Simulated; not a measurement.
# TiO2 (Rutile) (100): surface energy and levels

Program: an electronic-structure code. Level of theory: DFT PBEsol, scalar-relativistic, plane waves, PAW. These are calculated values, not measurements.

## 1. The system as given

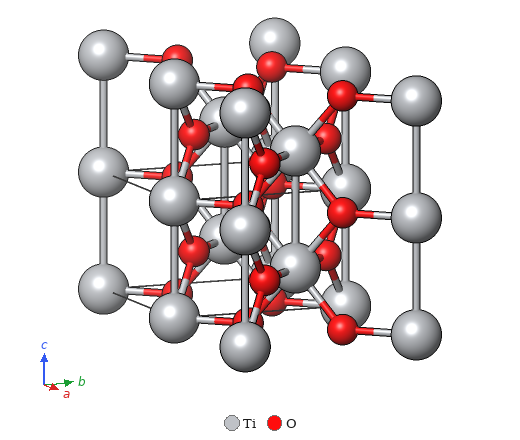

The starting structure, seen slightly off an axis (titanium light grey, oxygen red). 2×1×2 cells are drawn. Atoms on the faces are drawn again on the opposite ones.

Coordinates:

```
Ti O
1.0
     4.59087    0.00000    0.00000
     0.00000    4.59087    0.00000
     0.00000    0.00000    2.93923
Ti O
2 4
Direct
  0.00000 0.00000 0.00000
  0.50000 0.50000 0.50000
  0.30441 0.30441 0.00000
  0.19559 0.80441 0.50000
  0.69559 0.69559 0.00000
  0.80441 0.19559 0.50000
```

This cell was relaxed beforehand with the same method: volume 10.32 Å³/atom, gap on the mesh 1.87 eV.

The bulk reference comes from a run made before at the same settings: -1199.9345 eV/atom.

## 2. Cutting the (100) slab

Miller indices refer to the conventional cell of the relaxed bulk, P4_2/mnm (No. 136): a = 4.591 Å, b = 4.591 Å, c = 2.939 Å, α = 90.00°, β = 90.00°, γ = 90.00°.

The slab is a (100) slab of 9 planes, 6.4 Å thick as cut, with 15 Å of vacuum; its outer planes are O (top) and O (bottom).

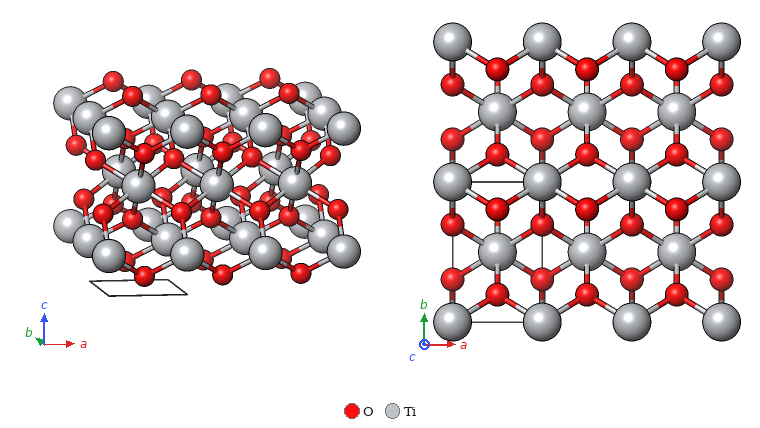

The slab as cut, seen from the side (left, normal up) and from above (right); oxygen red, titanium light grey. 3×2 surface cells are drawn, with atoms on the cell's edges repeated; the outline under the slab is one cell, and the vacuum is left out.

## 3. Single point on the unrelaxed (100) slab

The cell repeats along c, and a dipole correction in the vacuum removes the field between the copies.

File input.yaml:

```yaml
crystal:
  lattice:
    - [2.9392264222, 0.0, 0.0]
    - [0.0, 4.5908688261, 0.0]
    - [0.0, 0.0, 21.3867240399]
  atoms:
    - { symbol: O, position: [0.5, 0.195589907, 0.3506848448] }
    - { symbol: Ti, position: [0.0, 0.0, 0.3926701252] }
    - { symbol: O, position: [0.5, 0.804410093, 0.4346554057] }
    - { symbol: O, position: [0.0, 0.304410093, 0.4580147195] }
    - { symbol: Ti, position: [0.5, 0.5, 0.5] }
    - { symbol: O, position: [0.0, 0.695589907, 0.5419852805] }
    - { symbol: O, position: [0.5, 0.195589907, 0.5653445943] }
    - { symbol: Ti, position: [0.0, 0.0, 0.6073298748] }
    - { symbol: O, position: [0.5, 0.804410093, 0.6493151552] }
basis:
  ecutwfc: 420
kpoints:
  mp_grid: { grid: [9, 6, 1] }
hamiltonian:
  xc: pbesol
scf:
  occupations: { method: gaussian, width: 0.05 }
output:
  forces: true
  stress: true
  eigenvalues: true
  write_density: true
  write_potential: true
  elf: true
  volumetric_format: npy
efield:
  axis: 3
  dipole_correction: true
```

Started as:

```sh
> dft run input.yaml --threads 1 --pin off --max-ram 2560MiB --backend cpu --events-out ev --progress --plain --runs-dir out
```

Q: Estimate wall time and peak memory on 1 thread of Intel Xeon Platinum 8259CL at 2.50GHz (Skylake/Cascade Lake), shared host.

About 30 s, with a peak of 0.57 GiB.
